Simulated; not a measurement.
# NH₂Br (triplet): correlated methods under varied settings at distance Br1–H2 along a hydrogen transfer = 1.530 Å

What do other methods and options give for NH₂Br (triplet) at this geometry, and how long do they take?

Computed with an electronic-structure code, Gaussian basis. Level: the settings change from run to run.

7 further runs of the same task are left out: 7 that didn't finish.

**1. What is computed**

The geometry derives from fragments relaxed apart (PBE0/def2-TZVP) and kept rigid, so it is no stationary point. A hydrogen atom is moved between rigid fragments. No spin-orbit coupling is included. The filled d shell of Br may be among the frozen orbitals whatever the setting's name suggests; the logs give the count.

4 atoms, charge 0, spin multiplicity 3.

Atoms are counted from 1 here; the program's logs count them from 0.

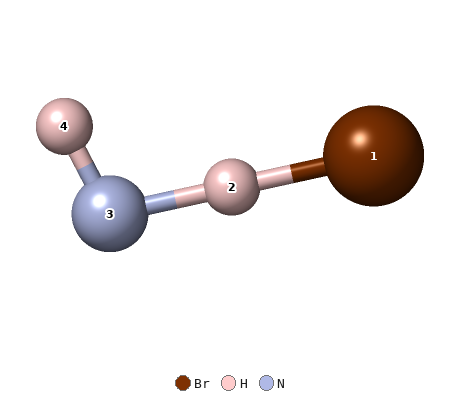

The structure; bromine brown, hydrogen pink, nitrogen light blue; atoms are numbered from 1 in the order of the file.

As a file:

```xyz
4

Br   -1.8718    0.2511    0.0000
H    -0.3418    0.2511    0.0000
N     0.9722    0.2511    0.0000
H     1.2413   -0.7532    0.0000
```

**2. CCSD(T) on ROHF/def2-mTZVP**

The input, in.yaml:

```yaml
crystal:
  periodic: [false, false, false]
  atoms:
    - {symbol: Br, position_ang: [-1.871770, 0.251057, 0.000000]}
    - {symbol: H, position_ang: [-0.341770, 0.251057, 0.000000]}
    - {symbol: N, position_ang: [0.972230, 0.251057, 0.000000]}
    - {symbol: H, position_ang: [1.241311, -0.753170, 0.000000]}
basis:
  gaussian: {orbitals: def2-mTZVP}
magnetization: {spin_polarized: false, initial_magnetization: 2}
correlation: {method: ccsd_t, electrons: outside_noble_gas}
scf: {lower_state_search: light}
```

Launch:

```console
$ dft run in.yaml --threads 1 --pin off --events-out ev --progress --plain --max-ram 2393MiB
```

What it wrote:

```text
Functional definition: HF
  name "HF"
  cite "Fock, Z. Phys. 61, 126 (1930) doi:10.1007/BF01340294"
  parent pbe
  exchange = exact_x
  correlation = 0
546 factors; integrals over basis functions are off by at most 1.3e-3 eV
mean field evaluation 1: about -71508.3761 eV, gradient 1.3e1 eV
mean field evaluation 2: about -71508.3963 eV, gradient 1.3e1 eV
mean field evaluation 4: about -71509.5015 eV, gradient 3.1e0 eV
mean field evaluation 8: about -71509.6323 eV, gradient 5.2e-1 eV
mean field evaluation 16: about -71509.6388 eV, gradient 3.0e-6 eV
mean field evaluation 32: about -71509.6118 eV, gradient 1.1e0 eV
mean field evaluation 64: about -71507.2735 eV, gradient 8.9e-4 eV
mean field evaluation 96: about -71507.2735 eV, gradient 2.5e-2 eV
mean field evaluation 128: about -71502.4285 eV, gradient 1.0e1 eV
mean field evaluation 160: about -71506.0136 eV, gradient 1.0e-1 eV
mean field evaluation 192: about -71509.5881 eV, gradient 1.6e0 eV
mean field evaluation 224: about -71500.5706 eV, gradient 1.0e0 eV
mean field evaluation 256: about -71506.0140 eV, gradient 2.5e-3 eV
mean field evaluation 288: about -71505.8422 eV, gradient 3.1e-2 eV
mean field evaluation 320: about -71501.7192 eV, gradient 3.4e-3 eV
mean field -71509.63880053 eV, -2627.9307549454 hartree, gradient 3.0e-6 eV, S^2 2.000000; 4 other end points of the search recorded, 0 dependent functions left out
determinant -71509.63880053 eV, -2627.9307549454 hartree, with singles and doubles -71517.75713106 eV, -2628.2290980894 hartree
determinant -71507.27347592 eV, -2627.8438308692 hartree, with singles and doubles -71515.50907383 eV, -2628.1464835103 hartree
15 core orbitals not correlated: weight in the atoms' cores, before any rotation towards them, 1.000 or more for the frozen orbitals, at most 0.000 for the correlated occupied ones
reference -71509.63880053 eV, -2627.9307549454 hartree; 8, 6 occupied and 38, 40 virtual orbitals, 546 factors
second order -7.05622411 eV of doubles, -0.16115988 eV of singles
cycle   1  -8.11394884 eV  change   -3.2e-1 eV  update   1.5e-2
cycle   2  -8.12840399 eV  change   -1.4e-2 eV  update   4.3e-3
cycle   3  -8.13085188 eV  change   -2.4e-3 eV  update   2.3e-3
cycle   4  -8.13279414 eV  change   -1.9e-3 eV  update   1.6e-3
cycle   5  -8.13410894 eV  change   -1.3e-3 eV  update   8.8e-4
cycle   6  -8.13463612 eV  change   -5.3e-4 eV  update   3.6e-4
cycle   7  -8.13473990 eV  change   -1.0e-4 eV  update   1.6e-4
cycle   8  -8.13471802 eV  change    2.2e-5 eV  update   8.6e-5
cycle   9  -8.13467291 eV  change    4.5e-5 eV  update   5.3e-5
cycle  10  -8.13466026 eV  change    1.3e-5 eV  update   2.7e-5
cycle  11  -8.13466086 eV  change   -6.0e-7 eV  update   1.3e-5
perturbative correction -0.19960878 eV, -0.0073354873 hartree
Total energy: -71517.97307017 eV, -2628.2370337054 hartree
```

It took 4.8 s on 1 thread of Arm Neoverse V2, shared host.

From the report: correlation -8.3343 eV; T1 0.034; largest double amplitude 0.04.

**3. CCSD/def2-SVP**

The input, in.yaml:

```yaml
crystal:
  periodic: [false, false, false]
  atoms:
    - {symbol: Br, position_ang: [-1.871770, 0.251057, 0.000000]}
    - {symbol: H, position_ang: [-0.341770, 0.251057, 0.000000]}
    - {symbol: N, position_ang: [0.972230, 0.251057, 0.000000]}
    - {symbol: H, position_ang: [1.241311, -0.753170, 0.000000]}
basis:
  gaussian: {orbitals: def2-SVP}
magnetization: {spin_polarized: true, initial_magnetization: 2}
hamiltonian: {xc: {name: PBE0}}
correlation: {method: ccsd, electrons: outside_noble_gas}
accuracy: high
scf: {omitted_lower_state_checks: [cluster_reference]}
output: {forces: true}
```

The command is unchanged.

What it wrote:

```text
Functional definition: PBE0
  name "PBE0"
  cite "Adamo & Barone, J. Chem. Phys. 110, 6158 (1999) doi:10.1063/1.478522"
  cite "Perdew, Burke & Ernzerhof, Phys. Rev. Lett. 77, 3865 (1996) doi:10.1103/PhysRevLett.77.3865"
  parent pbe
  parameter a = 0.25
  parameter kappa = 0.804
  parameter beta = 0.06672455060314922
  exchange = (1 - a)*pbe_x(kappa = kappa, mu = beta*pi^2/3) + a*exact_x
  correlation = pbe_c(beta = beta)
these checks for a lower state are left out or cut short: cluster_reference
1022 factors; integrals over basis functions are off by at most 4.8e-9 eV
mean field evaluation 1: about -71537.7382 eV, gradient 3.5e1 eV
mean field evaluation 2: about -71537.8013 eV, gradient 3.5e1 eV
mean field evaluation 4: about -71544.9734 eV, gradient 1.1e1 eV
mean field evaluation 8: about -71545.7734 eV, gradient 9.7e-1 eV
mean field evaluation 16: about -71545.7840 eV, gradient 1.5e-3 eV
mean field evaluation 32: about -71539.9225 eV, gradient 2.0e1 eV
mean field -71545.78398490 eV, -2629.2590659711 hartree, gradient 9.4e-8 eV, S^2 2.011274; 2 other end points of the search recorded, 0 dependent functions left out
15 core orbitals not correlated: weight in the atoms' cores, before any rotation towards them, 1.000 or more for the frozen orbitals, at most 0.000 for the correlated occupied ones
reference -71499.43453728 eV, -2627.5557551878 hartree; 8, 6 occupied and 33, 35 virtual orbitals, 1022 factors
second order -7.18383409 eV of doubles, -0.20526918 eV of singles
cycle   1  -7.79112751 eV  change   -4.0e-1 eV  update   5.9e-2
cycle   2  -7.94647651 eV  change   -1.6e-1 eV  update   2.3e-2
cycle   3  -8.01217679 eV  change   -6.6e-2 eV  update   9.2e-3
cycle   4  -8.01668802 eV  change   -4.5e-3 eV  update   3.5e-3
cycle   5  -8.01706299 eV  change   -3.7e-4 eV  update   1.6e-3
cycle   6  -8.01726571 eV  change   -2.0e-4 eV  update   8.6e-4
cycle   7  -8.01749306 eV  change   -2.3e-4 eV  update   4.9e-4
cycle   8  -8.01759487 eV  change   -1.0e-4 eV  update   2.7e-4
cycle   9  -8.01756743 eV  change    2.7e-5 eV  update   1.2e-4
cycle  10  -8.01756597 eV  change    1.5e-6 eV  update   6.0e-5
cycle  11  -8.01757439 eV  change   -8.4e-6 eV  update   3.2e-5
cycle  12  -8.01756300 eV  change    1.1e-5 eV  update   1.5e-5
cycle  13  -8.01756561 eV  change   -2.6e-6 eV  update   9.1e-6
cycle  14  -8.01756368 eV  change    1.9e-6 eV  update   5.1e-6
cycle  15  -8.01756451 eV  change   -8.3e-7 eV  update   2.5e-6
cycle  16  -8.01756348 eV  change    1.0e-6 eV  update   1.0e-6
cycle  17  -8.01756343 eV  change    4.5e-8 eV  update   4.8e-7
cycle  18  -8.01756319 eV  change    2.5e-7 eV  update   2.5e-7
cycle  19  -8.01756320 eV  change   -1.1e-8 eV  update   1.4e-7
cycle  20  -8.01756320 eV  change   -6.4e-9 eV  update   7.1e-8
cycle  21  -8.01756323 eV  change   -2.3e-8 eV  update   4.0e-8
cycle  22  -8.01756324 eV  change   -1.1e-8 eV  update   2.2e-8
cycle  23  -8.01756356 eV  change   -3.3e-7 eV  update   7.6e-8
cycle  24  -8.01756357 eV  change   -4.8e-9 eV  update   2.3e-8
cycle  25  -8.01756358 eV  change   -1.2e-8 eV  update   7.2e-9
cycle  26  -8.01756358 eV  change  -9.7e-10 eV  update   3.0e-9
cycle  27  -8.01756358 eV  change  -9.3e-10 eV  update   1.1e-9
the calculation of the forces begins
Total energy: -71507.45210087 eV, -2627.8503952149 hartree
Atom 0 at    -1.871770     0.251057     0.000000 Å, force    -0.581715    -0.195962     0.000000 eV/Å
Atom 1 at    -0.341770     0.251057     0.000000 Å, force    -0.150837     0.387377     0.000000 eV/Å
Atom 2 at     0.972230     0.251057     0.000000 Å, force     0.730960    -0.005962    -0.000000 eV/Å
Atom 3 at     1.241311    -0.753170     0.000000 Å, force     0.001592    -0.185453     0.000000 eV/Å
Dipole moment:     0.487916    -0.307816     0.000000 e Å
Checks for a lower state left out: cluster_reference
```

Wall time 20 s (1 thread of Arm Neoverse V2, shared host).

From the report: ⟨S²⟩ of the determinant 2.011 (pure triplet: 2.00); correlation -8.0176 eV; T1 0.012; largest double amplitude 0.06. The orbitals are Kohn-Sham ones, so correlation energy and T1 don't compare with those on Hartree-Fock orbitals.

**4. CCSDT/cc-pVDZ**

The input, in.yaml:

```yaml
crystal:
  periodic: [false, false, false]
  atoms:
    - {symbol: Br, position_ang: [-1.871770, 0.251057, 0.000000]}
    - {symbol: H, position_ang: [-0.341770, 0.251057, 0.000000]}
    - {symbol: N, position_ang: [0.972230, 0.251057, 0.000000]}
    - {symbol: H, position_ang: [1.241311, -0.753170, 0.000000]}
basis:
  gaussian: {orbitals: cc-pVDZ}
magnetization: {spin_polarized: false, initial_magnetization: 2}
hamiltonian: {xc: {name: r2SCAN}}
correlation: {method: ccsdt, electrons: outside_noble_gas}
```

Same command.

What it wrote:

```text
Functional definition: r2SCAN
  name "r2SCAN"
  cite "Furness, Kaplan, Ning, Perdew & Sun, J. Phys. Chem. Lett. 11, 8208 (2020) doi:10.1021/acs.jpclett.0c02405"
  cite "Furness, Kaplan, Ning, Perdew & Sun, J. Phys. Chem. Lett. 11, 9248 (2020) doi:10.1021/acs.jpclett.0c03077"
  parent r2scan
  parameter k0 = 0.174
  parameter k1 = 0.065
  parameter a1 = 4.9479
  exchange = r2scan_x(k0 = k0, k1 = k1, a1 = a1)
  correlation = r2scan_c
951 factors; integrals over basis functions are off by at most 2.2e-7 eV
mean field evaluation 1: about -71538.2957 eV, gradient 7.8e1 eV
mean field evaluation 2: about -71538.2950 eV, gradient 7.8e1 eV
mean field evaluation 4: about -71559.2760 eV, gradient 3.4e1 eV
mean field evaluation 8: about -71562.8526 eV, gradient 8.7e0 eV
mean field evaluation 16: about -71563.4956 eV, gradient 3.8e-2 eV
mean field evaluation 32: about -71558.4390 eV, gradient 2.8e1 eV
mean field evaluation 64: about -71561.6171 eV, gradient 6.8e0 eV
mean field evaluation 96: about -71547.8611 eV, gradient 1.5e1 eV
mean field -71563.49563326 eV, -2629.9099570429 hartree, gradient 3.4e-6 eV, S^2 2.000000; 4 other end points of the search recorded, 0 dependent functions left out
15 core orbitals not correlated: weight in the atoms' cores, before any rotation towards them, 1.000 or more for the frozen orbitals, at most 0.000 for the correlated occupied ones
reference -71508.20048480 eV, -2627.8778978172 hartree; 8, 6 occupied and 28, 30 virtual orbitals, 951 factors
second order -7.24553144 eV of doubles, -0.44189536 eV of singles
cycle   1  -8.00928371 eV  change   -3.2e-1 eV  update   7.8e-2
cycle   2  -8.26942756 eV  change   -2.6e-1 eV  update   4.9e-2
cycle   3  -8.46517457 eV  change   -2.0e-1 eV  update   1.4e-2
cycle   4  -8.47374060 eV  change   -8.6e-3 eV  update   6.7e-3
cycle   5  -8.46667107 eV  change    7.1e-3 eV  update   3.3e-3
cycle   6  -8.46932374 eV  change   -2.7e-3 eV  update   1.9e-3
cycle   7  -8.47039704 eV  change   -1.1e-3 eV  update   1.1e-3
cycle   8  -8.47033279 eV  change    6.4e-5 eV  update   6.7e-4
cycle   9  -8.47033466 eV  change   -1.9e-6 eV  update   3.6e-4
cycle  10  -8.47039676 eV  change   -6.2e-5 eV  update   2.1e-4
cycle  11  -8.47015725 eV  change    2.4e-4 eV  update   1.2e-4
cycle  12  -8.47012485 eV  change    3.2e-5 eV  update   8.1e-5
cycle  13  -8.47018842 eV  change   -6.4e-5 eV  update   4.6e-5
cycle  14  -8.47019956 eV  change   -1.1e-5 eV  update   2.6e-5
cycle  15  -8.47022437 eV  change   -2.5e-5 eV  update   1.4e-5
cycle  16  -8.47023300 eV  change   -8.6e-6 eV  update   8.4e-6
cycle  17  -8.47022950 eV  change    3.5e-6 eV  update   4.7e-6
cycle  18  -8.47023084 eV  change   -1.3e-6 eV  update   2.6e-6
cycle  19  -8.47023069 eV  change    1.5e-7 eV  update   1.6e-6
Total energy: -71516.67071549 eV, -2628.1891730537 hartree
```

Wall time 23 s (1 thread of Arm Neoverse V2, shared host).

From the report: correlation -8.4702 eV; T1 0.023; largest double amplitude 0.07. The orbitals are Kohn-Sham ones, so correlation energy and T1 don't compare with those on Hartree-Fock orbitals.

**5. All runs side by side**

Where basis and cores are those of an earlier UCCSDT(Q)/cc-pVDZ run (-71516.8332 eV), and the state is the same kind, the miss against it is given.

```tsv
level	correlated	functions	energy (eV)	from UCCSDT(Q) (meV)	time
CCSD(T) on ROHF/def2-mTZVP	outside noble gas	61	-71517.9731		4.8 s
CCSD/def2-SVP (on PBE0 orbitals)	outside noble gas	56	-71507.4521		20 s
CCSDT/cc-pVDZ (on r2SCAN orbitals)	outside noble gas	51	-71516.6707	162.5	23 s
```

**6. What came out**

| quantity | value |
| --- | --- |
| runs | 3 |
| quickest | CCSD(T) on ROHF/def2-mTZVP, 4.8 s |
| slowest | CCSDT/cc-pVDZ (on r2SCAN orbitals), 23 s |

**Reading.** Total energies in different bases, with other cores or another treatment of relativity can't be set against each other. CCSDT/cc-pVDZ (on r2SCAN orbitals) took 5 times as long as CCSD(T) on ROHF/def2-mTZVP; the jobs differ in more than the method. Cores frozen from Kohn-Sham orbitals shift the total energy.
